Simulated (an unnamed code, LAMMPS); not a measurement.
**Molecular dynamics of glassy 65SiO2-8Al2O3-28SrO (mol %) (115 atoms)**

How do the atoms of glassy 65SiO2-8Al2O3-28SrO (mol %) (115 atoms) move, and what local order do they keep?

Program: the unnamed code. Level of theory: Kohn-Sham DFT, PBE, PAW (set soft_2), plane waves. Results are calculated unless marked as measured.

### Step 1. The structure

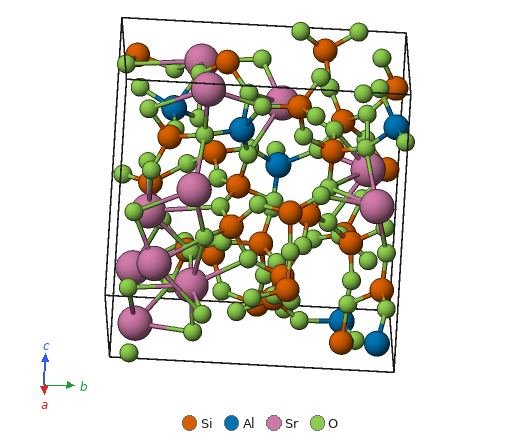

The cell as given, slightly off an axis (silicon orange, aluminium blue, strontium pink, oxygen green). Bonds to atoms that aren't drawn are left out. Some periodic images of atoms are drawn too.

The cell holds 115 atoms: 26 Si, 6 Al, 11 Sr and 72 O. Its edges and angles: a = 11.766 Å, b = 11.766 Å, c = 11.766 Å, α = 90.0°, β = 90.0°, γ = 90.0°. 115 atoms (26 Si, 6 Al, 11 Sr, 72 O) placed at random at 2.97 g/cm³, melted at 4000 K for 10 ps at fixed volume with the Morse and Coulomb pair potential with partial charges (Pedone, Malavasi, Menziani, Cormack and Segre, J. Phys. Chem. B 110, 11780 (2006)). Quenched from 4000 K to 300 K at 20 K/ps and fixed volume, held 10 ps at zero pressure.

What the set-up can't give: The quench rate of 20 K/ps is orders of magnitude faster than experiment, which tends to freeze in extra defects. The starting topology of bonds comes from the classical model. Only the Γ point is sampled, in a cell whose shortest periodic width is 12 Å.

### Step 2. Making the structure

A classical potential supplies the starting structure, since it reaches far longer times than DFT.

This step: classical MD, Morse and Coulomb pair potential with partial charges (Pedone, Malavasi, Menziani, Cormack and Segre, J. Phys. Chem. B 110, 11780 (2006)) (LAMMPS 22 Jul 2025 - Update 4).

in.lmp reads:

```
# melt-quench of Si26Al6Sr11O72
units metal
atom_style charge
boundary p p p
region box block 0 11.8932 0 11.8932 0 11.8932
create_box 4 box
mass 1 28.0850   # Si
mass 2 26.9815   # Al
mass 3 87.6200   # Sr
mass 4 15.9990   # O
create_atoms 1 random 26 183269 NULL overlap 1.5 maxtry 2000
create_atoms 2 random 6 183276 NULL overlap 1.5 maxtry 2000
create_atoms 3 random 11 183283 NULL overlap 1.5 maxtry 2000
create_atoms 4 random 72 183290 NULL overlap 1.5 maxtry 2000
pair_style hybrid/overlay pedone 5.5 coul/long 8.0
pair_coeff * * coul/long
pair_coeff 1 4 pedone 0.340554 2.006700 2.100000 1   # Si-O
pair_coeff 2 4 pedone 0.361581 1.900442 2.164818 0.9   # Al-O
pair_coeff 3 4 pedone 0.019623 1.886000 3.328330 3   # Sr-O
pair_coeff 4 4 pedone 0.042395 1.379316 3.618701 22   # O-O
set type 1 charge 2.4
set type 2 charge 1.8
set type 3 charge 1.2
set type 4 charge -1.2
kspace_style pppm 1.0e-4
neigh_modify delay 0 every 1 check yes
thermo_style custom step time temp pe press density
thermo_modify norm yes
timestep 0.002
thermo 100
min_style cg
minimize 1e-4 1e-4 200 2000
reset_timestep 0
velocity all create 4000 183270 mom yes dist gaussian
# [... 11 lines left out ...]
fix md all nvt temp 4000 300 0.2
run 92500 post no
unfix md
thermo 1666
fix md all npt temp 300 300 0.2 iso 0 0 2
run 5000 post no
unfix md
write_dump all custom glass.dump id type xs ys zs modify sort id
```

On the command line:

```
$ lmp -in in.lmp -log none -nocite
```

Numbers of over 12 decimals in the logs are rounded to 6 here.

The program printed:

```text
LAMMPS (22 Jul 2025 - Update 4)
Created orthogonal box = (0 0 0) to (11.8932 11.8932 11.8932)
Created 26 atoms
Created 6 atoms
Created 11 atoms
Created 72 atoms
PPPM initialization ...
  G vector (1/distance) = 0.3742948
  grid = 12 12 12
  estimated relative force accuracy = 8.3667246e-05
   Step          Time           Temp          PotEng         Press         Density
         0   0              0             -2.1172807      719892.33      2.9689893
        82   0.164          0             -14.895398     -16486.144      2.9689893
Minimization stats:
  Stopping criterion = energy tolerance
[... 17 lines left out ...]
[... 1 line left out ...]
   Step          Time           Temp          PotEng         Press         Density
[... 12 lines left out ...]
   Step          Time           Temp          PotEng         Press         Density
[... 1 line left out ...]
     99960   199.92         306.39348     -15.079195      5272.6948      3.0885954
    101626   203.252        305.67949     -15.079222      11221.142      3.1098567
    103292   206.584        310.53174     -15.080358     -3398.6711      3.0464155
    103500   207            317.08932     -15.081948     -8542.4535      3.0660998
```

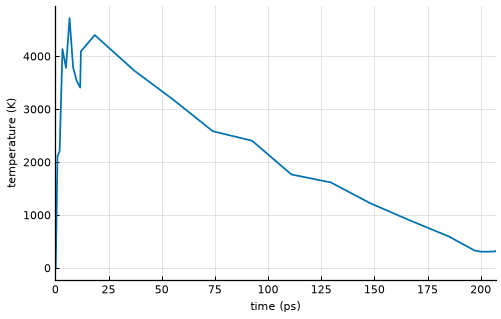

Temperature against time.

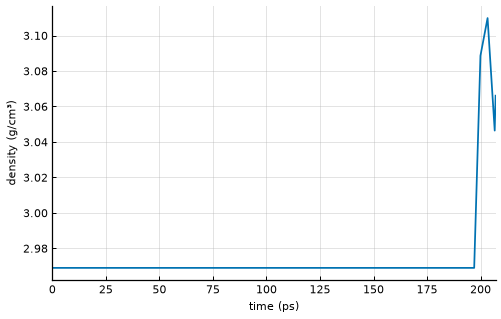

Density, plotted against time.

### Step 3. Dynamics started at 300 K

A Langevin thermostat couples each atom to a heat bath, at the price of damped dynamics. The time step is 1.0 fs.

input.yaml reads:

```yaml
crystal:
  lattice:
    - [11.76629, 0.0, 0.0]
    - [0.0, 11.76629, 0.0]
    - [0.0, 0.0, 11.76629]
  atoms:
    - { symbol: Si, position: [0.37651, 0.83976, 0.31842] }
    - { symbol: Si, position: [0.01188, 0.71958, 0.92316] }
    - { symbol: Si, position: [0.36412, 0.26615, 0.25908] }
    - { symbol: Si, position: [0.52111, 0.42807, 0.53276] }
    - { symbol: Si, position: [0.16045, 0.52939, 0.03234] }
    - { symbol: Si, position: [0.75528, 0.4067, 0.43722] }
    - { symbol: Si, position: [0.10434, 0.82244, 0.28888] }
    - { symbol: Si, position: [0.89893, 0.60576, 0.53047] }
    - { symbol: Si, position: [0.70936, 0.59684, 0.25909] }
    - { symbol: Si, position: [0.27876, 0.12718, 0.47485] }
    - { symbol: Si, position: [0.75875, 0.61961, 0.88107] }
    - { symbol: Si, position: [0.00996, 0.0632, 0.87135] }
    - { symbol: Si, position: [0.54858, 0.68073, 0.44964] }
    - { symbol: Si, position: [0.27562, 0.968, 0.86022] }
    - { symbol: Si, position: [0.28043, 0.52728, 0.27692] }
    - { symbol: Si, position: [0.72013, 0.9479, 0.23095] }
    - { symbol: Si, position: [0.47876, 0.57635, 0.12736] }
    - { symbol: Si, position: [0.07011, 0.95986, 0.52217] }
    - { symbol: Si, position: [0.6305, 0.74965, 0.70063] }
    - { symbol: Si, position: [0.28975, 0.34427, 0.59773] }
    - { symbol: Si, position: [0.16281, 0.79279, 0.70659] }
    - { symbol: Si, position: [0.95143, 0.60971, 0.26522] }
    - { symbol: Si, position: [0.01113, 0.3685, 0.17125] }
    - { symbol: Si, position: [0.50956, 0.3647, 0.97335] }
    - { symbol: Si, position: [0.67031, 0.8188, 0.0243] }
    - { symbol: Si, position: [0.67452, 0.17347, 0.72952] }
    - { symbol: Al, position: [0.77308, 0.9632, 0.83029] }
    - { symbol: Al, position: [0.40242, 0.19074, 0.7742] }
    - { symbol: Al, position: [0.16811, 0.5751, 0.53813] }
    - { symbol: Al, position: [0.41086, 0.82321, 0.04307] }
    - { symbol: Al, position: [0.66143, 0.42514, 0.76649] }
    - { symbol: Al, position: [0.9637, 0.93542, 0.09178] }
    - { symbol: Sr, position: [0.57166, 0.11806, 0.43758] }
    - { symbol: Sr, position: [0.80523, 0.91096, 0.5489] }
    - { symbol: Sr, position: [0.51676, 0.09639, 0.01952] }
    - { symbol: Sr, position: [0.18545, 0.08718, 0.14506] }
    - { symbol: Sr, position: [0.9549, 0.26211, 0.60709] }
    - { symbol: Sr, position: [0.9278, 0.13839, 0.32831] }
    - { symbol: Sr, position: [0.40525, 0.88395, 0.59199] }
    - { symbol: Sr, position: [0.83691, 0.29424, 0.94443] }
    - { symbol: Sr, position: [0.69315, 0.27945, 0.20551] }
    - { symbol: Sr, position: [0.19366, 0.28403, 0.90176] }
    - { symbol: Sr, position: [0.39218, 0.56855, 0.81133] }
    - { symbol: O, position: [0.84289, 0.31184, 0.41369] }
    - { symbol: O, position: [0.49754, 0.27585, 0.28467] }
    - { symbol: O, position: [0.8249, 0.6296, 0.19856] }
    - { symbol: O, position: [0.14335, 0.02155, 0.86605] }
    - { symbol: O, position: [0.35012, 0.06885, 0.83079] }
    - { symbol: O, position: [0.57064, 0.45499, 0.65971] }
    - { symbol: O, position: [0.99058, 0.06713, 0.01643] }
    - { symbol: O, position: [0.64747, 0.66369, 0.35926] }
    - { symbol: O, position: [0.07252, 0.62775, 0.00169] }
    - { symbol: O, position: [0.42741, 0.27258, 0.90962] }
    - { symbol: O, position: [0.77438, 0.48921, 0.87972] }
    - { symbol: O, position: [0.39944, 0.95544, 0.38485] }
    - { symbol: O, position: [0.73372, 0.29389, 0.75673] }
    - { symbol: O, position: [0.03119, 0.71682, 0.24994] }
    - { symbol: O, position: [0.91408, 0.99395, 0.80969] }
    - { symbol: O, position: [0.66257, 0.06051, 0.17858] }
    - { symbol: O, position: [0.86156, 0.9635, 0.19526] }
    - { symbol: O, position: [0.7004, 0.86279, 0.73343] }
    - { symbol: O, position: [0.23717, 0.80355, 0.31401] }
    - { symbol: O, position: [0.71805, 0.11478, 0.61695] }
    - { symbol: O, position: [0.3032, 0.2826, 0.72093] }
    - { symbol: O, position: [0.09496, 0.74184, 0.8092] }
    - { symbol: O, position: [0.46258, 0.4509, 0.06901] }
    - { symbol: O, position: [0.73084, 0.47286, 0.31977] }
    - { symbol: O, position: [0.75786, 0.89736, 0.96265] }
    - { symbol: O, position: [0.30718, 0.39131, 0.28185] }
    - { symbol: O, position: [0.02586, 0.56739, 0.55926] }
    - { symbol: O, position: [0.9818, 0.05504, 0.52177] }
    - { symbol: O, position: [0.0554, 0.87964, 0.40931] }
    - { symbol: O, position: [0.5456, 0.87082, 0.00715] }
    - { symbol: O, position: [0.07906, 0.40592, 0.05524] }
    - { symbol: O, position: [0.55554, 0.44513, 0.87593] }
    - { symbol: O, position: [0.0753, 0.26588, 0.22524] }
    - { symbol: O, position: [0.54313, 0.19443, 0.72981] }
    - { symbol: O, position: [0.08341, 0.87913, 0.62828] }
    [... 31 atom lines left out ...]
    - { symbol: O, position: [0.31338, 0.91096, 0.97432] }
    - { symbol: O, position: [0.23483, 0.49346, 0.93053] }
    - { symbol: O, position: [0.3739, 0.111, 0.57094] }
    - { symbol: O, position: [0.69031, 0.64224, 0.76196] }
    - { symbol: O, position: [0.71063, 0.95667, 0.36282] }
    - { symbol: O, position: [0.40431, 0.5837, 0.24051] }
kpoints:
  mp_grid: { grid: [1, 1, 1] }
hamiltonian:
  xc: pbe
scf:
  occupations: { method: gaussian, width: 0.025 }
output:
  forces: true
md:
  timestep: 1.0
  n_steps: 130
  ensemble: nvt_langevin
  temperature: 300
  initial_velocities: maxwell_boltzmann
  seed: 6128
```

On the command line:

```
$ dft run input.yaml --threads 4 --pin off --max-ram 8192MiB --backend cpu --events-out ev --progress --plain --runs-dir out
```

The program printed:

```text
Warning: md: disabling space-group detection — thermal motion breaks the input geometry's symmetry, so no spatial operation reduces the k-mesh or symmetrises the density; time reversal is kept, so that k and −k are solved as one point where they differ and the mesh holds both, and exact exchange and, on two spinor components, a DFT+U term hold to it where the run has them: [...]
Engine: dft, x86_64-unknown-linux-gnu
Pseudopotentials: kind: paw
Pseudopotential: Si, paw, valence charge 4, recommended cutoff 420 eV (normal), Si.paw
Pseudopotential: Al, paw, valence charge 3, recommended cutoff 420 eV (normal), Al.paw
Pseudopotential: Sr, paw, valence charge 10, recommended cutoff 420 eV (normal), Sr.paw
Pseudopotential: O, paw, valence charge 6, recommended cutoff 420 eV (normal), O.paw
Functional definition: PBE
  parameter kappa = 0.804
  parameter beta = 0.066725
  exchange = pbe_x(kappa = kappa, mu = beta*pi^2/3)
  correlation = pbe_c(beta = beta)
Crystal: 115 atoms, lattice volume = 1628.991 Å³
Basis set: ecut = 420 eV, 31799 PW (Γ), exchange–correlation on 160×160×160 points (8 copies of the dense FFT grid, shifted against one another)
Bands: 447, of which v1, the nominal top of the filled ones, is band 332 counted from 1 (331 counted from 0)
Symmetry: 1 space group operations
k-points: 1
Non-local potential: Si, projectors of the file, l = 0: 2, l = 1: 2, l = 2: 2
Non-local potential: Al, projectors of the file, l = 0: 2, l = 1: 2, l = 2: 1
Non-local potential: Sr, projectors of the file, l = 0: 3, l = 1: 2, l = 2: 2
Non-local potential: O, projectors of the file, l = 0: 2, l = 1: 2, l = 2: 1
PAW form: soft (Blöchl's): semilocal exchange-correlation on the pseudo side does not see the compensation charge
PAW one-centre angular grid: Si, 110 points (default); XC on 64 Gauss nodes
PAW one-centre angular grid: Al, 110 points (default); XC on 64 Gauss nodes
PAW one-centre angular grid: Sr, 110 points (default); XC on 64 Gauss nodes
PAW one-centre angular grid: O, 110 points (default); XC on 64 Gauss nodes
Initial density: superposition of atomic densities (neutral atoms: chi_scale 0, normalization atom), corrected by the library's trained network
Initial wavefunctions: pseudopotential atomic-orbital guess
Functional: x = pbe(κ = 0.804, μ = 0.219515), c = pbe(β = 0.066725)
SCF iter   1: F=—  HF=-99734.621136 eV  |F-HF|=—  |Δ(HF+E_count)|=         —  Δρ=1.87e-3  dr2=8.07e-2  ethr=1.77e-3  ⟨swp⟩=8.0  Hψ=2470  notcnv=0  defer=62
preconditioner: auto → Resta (q_TF=auto, 2.349 Å⁻¹)  ε∞=3.3  [insulator: Δε(μ)=3.127 eV  Ē_g=15.343 eV  σ=0.025 eV  W_gap=1.00  n_scr=364 (ndim 8)  ℏωp=23.3 eV  f_vac=0.104  D(μ)=0.00/eV (n_scr^D=0)  ε∞_Penn≈3.3]
SCF iter   2: F=—  HF=-99734.636519 eV  |F-HF|=—  |Δ(HF+E_count)|=   1.54e-2  Δρ=9.96e-4  dr2=2.14e-2  ethr=1.22e-5  ⟨swp⟩=3.0  Hψ=736  notcnv=0  defer=111
SCF iter   3: F=—  HF=-99734.641783 eV  |F-HF|=—  |Δ(HF+E_count)|=   5.26e-3  Δρ=5.32e-4  dr2=5.40e-3  ethr=3.22e-6  ⟨swp⟩=2.0  Hψ=622  notcnv=0  defer=111
SCF iter   4: F=—  HF=-99734.641466 eV  |F-HF|=—  |Δ(HF+E_count)|=   3.17e-4  Δρ=1.44e-4  dr2=4.25e-4  ethr=8.13e-7  ⟨swp⟩=2.0  Hψ=623  notcnv=0  defer=111
SCF iter   5: F=—  HF=-99734.641588 eV  |F-HF|=—  |Δ(HF+E_count)|=   1.22e-4  Δρ=9.53e-5  dr2=1.26e-4  ethr=6.40e-8  ⟨swp⟩=2.0  Hψ=659  notcnv=0  defer=111
SCF iter   6: F=—  HF=-99734.641630 eV  |F-HF|=—  |Δ(HF+E_count)|=   4.19e-5  Δρ=2.92e-5  dr2=1.38e-5  ethr=1.89e-8  ⟨swp⟩=2.0  Hψ=656  notcnv=0  defer=111
SCF iter   7: F=—  HF=-99734.641982 eV  |F-HF|=—  |Δ(HF+E_count)|=   3.52e-4  Δρ=1.11e-5  dr2=1.95e-6  ethr=2.07e-9  ⟨swp⟩=2.0  Hψ=777  notcnv=0  defer=111
SCF iter   8: F=—  HF=-99734.641984 eV  |F-HF|=—  |Δ(HF+E_count)|=   1.96e-6  Δρ=7.53e-6  dr2=7.96e-7  ethr=2.94e-10  ⟨swp⟩=2.0  Hψ=656  notcnv=0  defer=111
SCF iter   9: F=-99734.641984 eV  HF=-99734.641984 eV  |F-HF|=3.19e-8  |Δ(HF+E_count)|=   1.21e-7  Δρ=1.88e-6  dr2=6.12e-8  ethr=1.51e-11  ⟨swp⟩=3.0  Hψ=1571  notcnv=0
SCF 1 converged in 9 iterations: F = -99734.641984 eV  dr2 = 6.12e-8
  greatest PAW one-centre occupation: 0.987 electrons in one spin orbital (limit 2), on the Sr atom at site 40 (counted from 0), in its partial waves of l = 0
md step     0: t =     0.00 fs  T =   297.4 K  F+E_penalty+E_count = -99734.64198384 eV  E_kin = 4.420692 eV  (9 SCF iters)
[... from here on, the SCF cycles and remarks between the steps are left out ...]
md step     1: t =     1.00 fs  T =   305.3 K  F+E_penalty+E_count = -99734.81707708 eV  E_kin = 4.538929 eV  (8 SCF iters)
md step     2: t =     2.00 fs  T =   325.2 K  F+E_penalty+E_count = -99735.12157686 eV  E_kin = 4.834210 eV  (8 SCF iters)
md step     3: t =     3.00 fs  T =   349.0 K  F+E_penalty+E_count = -99735.52197501 eV  E_kin = 5.187948 eV  (8 SCF iters)
md step     4: t =     4.00 fs  T =   374.4 K  F+E_penalty+E_count = -99735.99171737 eV  E_kin = 5.566102 eV  (8 SCF iters)
md step     5: t =     5.00 fs  T =   402.6 K  F+E_penalty+E_count = -99736.49175069 eV  E_kin = 5.985202 eV  (6 SCF iters)
md step     6: t =     6.00 fs  T =   431.0 K  F+E_penalty+E_count = -99736.96875018 eV  E_kin = 6.406142 eV  (6 SCF iters)
md step     7: t =     7.00 fs  T =   455.6 K  F+E_penalty+E_count = -99737.38586417 eV  E_kin = 6.773103 eV  (6 SCF iters)
md step     8: t =     8.00 fs  T =   479.8 K  F+E_penalty+E_count = -99737.72694114 eV  E_kin = 7.132073 eV  (6 SCF iters)
md step     9: t =     9.00 fs  T =   492.3 K  F+E_penalty+E_count = -99737.98864221 eV  E_kin = 7.317568 eV  (6 SCF iters)
md step    10: t =    10.00 fs  T =   502.7 K  F+E_penalty+E_count = -99738.17712845 eV  E_kin = 7.473073 eV  (8 SCF iters)
md step    11: t =    11.00 fs  T =   511.0 K  F+E_penalty+E_count = -99738.28861292 eV  E_kin = 7.596539 eV  (6 SCF iters)
md step    12: t =    12.00 fs  T =   507.6 K  F+E_penalty+E_count = -99738.33131748 eV  E_kin = 7.545666 eV  (6 SCF iters)
md step    13: t =    13.00 fs  T =   502.5 K  F+E_penalty+E_count = -99738.32412509 eV  E_kin = 7.469637 eV  (6 SCF iters)
md step    14: t =    14.00 fs  T =   495.8 K  F+E_penalty+E_count = -99738.28301588 eV  E_kin = 7.370251 eV  (6 SCF iters)
md step    15: t =    15.00 fs  T =   485.4 K  F+E_penalty+E_count = -99738.21997651 eV  E_kin = 7.215219 eV  (6 SCF iters)
md step    16: t =    16.00 fs  T =   486.0 K  F+E_penalty+E_count = -99738.14462340 eV  E_kin = 7.224783 eV  (6 SCF iters)
md step    17: t =    17.00 fs  T =   477.2 K  F+E_penalty+E_count = -99738.06822323 eV  E_kin = 7.093055 eV  (6 SCF iters)
md step    18: t =    18.00 fs  T =   471.2 K  F+E_penalty+E_count = -99737.99400079 eV  E_kin = 7.004116 eV  (6 SCF iters)
md step    19: t =    19.00 fs  T =   461.0 K  F+E_penalty+E_count = -99737.92936728 eV  E_kin = 6.852857 eV  (6 SCF iters)
md step    20: t =    20.00 fs  T =   459.4 K  F+E_penalty+E_count = -99737.88233590 eV  E_kin = 6.828284 eV  (8 SCF iters)
md step    21: t =    21.00 fs  T =   453.5 K  F+E_penalty+E_count = -99737.83950189 eV  E_kin = 6.740612 eV  (6 SCF iters)
md step    22: t =    22.00 fs  T =   448.3 K  F+E_penalty+E_count = -99737.80879683 eV  E_kin = 6.664515 eV  (6 SCF iters)
md step    23: t =    23.00 fs  T =   436.5 K  F+E_penalty+E_count = -99737.80033799 eV  E_kin = 6.487938 eV  (6 SCF iters)
[...]
md step   123: t =   123.00 fs  T =   382.9 K  F+E_penalty+E_count = -99739.93211876 eV  E_kin = 5.691861 eV  (6 SCF iters)
md step   124: t =   124.00 fs  T =   384.8 K  F+E_penalty+E_count = -99739.96783162 eV  E_kin = 5.719559 eV  (6 SCF iters)
md step   125: t =   125.00 fs  T =   380.2 K  F+E_penalty+E_count = -99739.99715125 eV  E_kin = 5.651737 eV  (6 SCF iters)
md step   126: t =   126.00 fs  T =   387.6 K  F+E_penalty+E_count = -99740.02454258 eV  E_kin = 5.762160 eV  (6 SCF iters)
md step   127: t =   127.00 fs  T =   387.7 K  F+E_penalty+E_count = -99740.04026376 eV  E_kin = 5.763151 eV  (6 SCF iters)
md step   128: t =   128.00 fs  T =   389.7 K  F+E_penalty+E_count = -99740.03524295 eV  E_kin = 5.792643 eV  (6 SCF iters)
md step   129: t =   129.00 fs  T =   389.0 K  F+E_penalty+E_count = -99740.00857809 eV  E_kin = 5.782974 eV  (6 SCF iters)
md step   130: t =   130.00 fs  T =   383.4 K  F+E_penalty+E_count = -99739.95051280 eV  E_kin = 5.698997 eV  (8 SCF iters)
SCF converged after 8 iterations
Free energy (F): -99739.950513 eV
Harris-Foulkes:  -99739.950513 eV  (|F-HF|=4.21e-9)
Internal energy: -99739.950513 eV  (E = F + TS)
E sigma→0 (E₀):  -99739.950513 eV
Fermi energy:    6.317579 eV
--- Per-component energies (eV) ---
  E_band       = -2880.220999
  E_kinetic    = 16818.208454
  E_local      = -42666.796871  (includes V_loc(G=0)·N_el)
  E_nonlocal   = 6353.074996
  E_hartree    = 14908.123197
  E_xc         = -8957.082284
  E_vxc        = -10036.678400  (∫ρ·V_xc dr)
  E_paw        = -57209.849150  (= ΣΔE_a)
  E_vpaw       = -3164.463093  (= ΣTr[D̂ρ^β])
  E_aug_tail   = 0.182050  (compensation charges beyond the density's cutoff)
  E_ewald      = -28985.810906
  E_smearing   = -0.000000  (= −TS)
  E_closure    = -0.000000  (closes the sum)
  Σ components = -99739.950513   (vs F -99739.950513, Δ=0.00e0)
--- Forces (eV/Å), atoms counted from 1 ---
  atom   1  Si     0.81182107    -0.36429366    -1.72588494
  atom   2  Si     0.03842633     2.02168856     1.75638433
  atom   3  Si    -1.15894493     0.32247571     1.25114631
  atom   4  Si    -0.40246218     0.90140218     0.38799298
  atom   5  Si     0.23598760    -1.54849984    -0.88454674
  atom   6  Si     0.13466193     0.98484215     1.26992143
  atom   7  Si    -0.97752231     0.21651162    -0.92298286
  atom   8  Si    -2.06183096     0.78331027    -2.04829549
  atom   9  Si    -1.86415410     0.93622808     0.13430203
  atom  10  Si     1.48222335    -0.62611714    -0.60331889
  atom  11  Si     0.04959817    -0.66139399     1.10038209
  atom  12  Si    -1.19949417     0.72164807    -0.53682579
  atom  13  Si    -0.09661382    -0.43588383    -1.04042386
  atom  14  Si     0.00134663     0.49315431    -0.79050776
[...]
atom 114  O      0.03887470    -0.38004208    -1.41675363
  atom 115  O     -0.45941729     0.29046159    -0.29407097
  max |Σ_I F_I| component: 1.00e-4 eV/Å
--- MD trajectory: 130 steps, t = 0.0 → 130.0 fs ---
  final state: T = 383.4 K   F+E_penalty+E_count = -99739.95051280 eV   E_kin = 5.698997 eV
```

Elapsed: 43 min, on 4 threads of AMD EPYC 7R43, shared host; peak memory 2.4 GiB.

The program notes that it switched symmetry off.

(Continued in part 2 of 3.)

[Logs are printed without paths, hosts, clocks, repeated set-up lines and the standing remarks that a program may print on its own settings, such as how far it seeks lower states.]

[Hosts, paths, dates, database ids (printed as entryN), source tags and the programs' standing remarks are cut or masked in the printed files.]
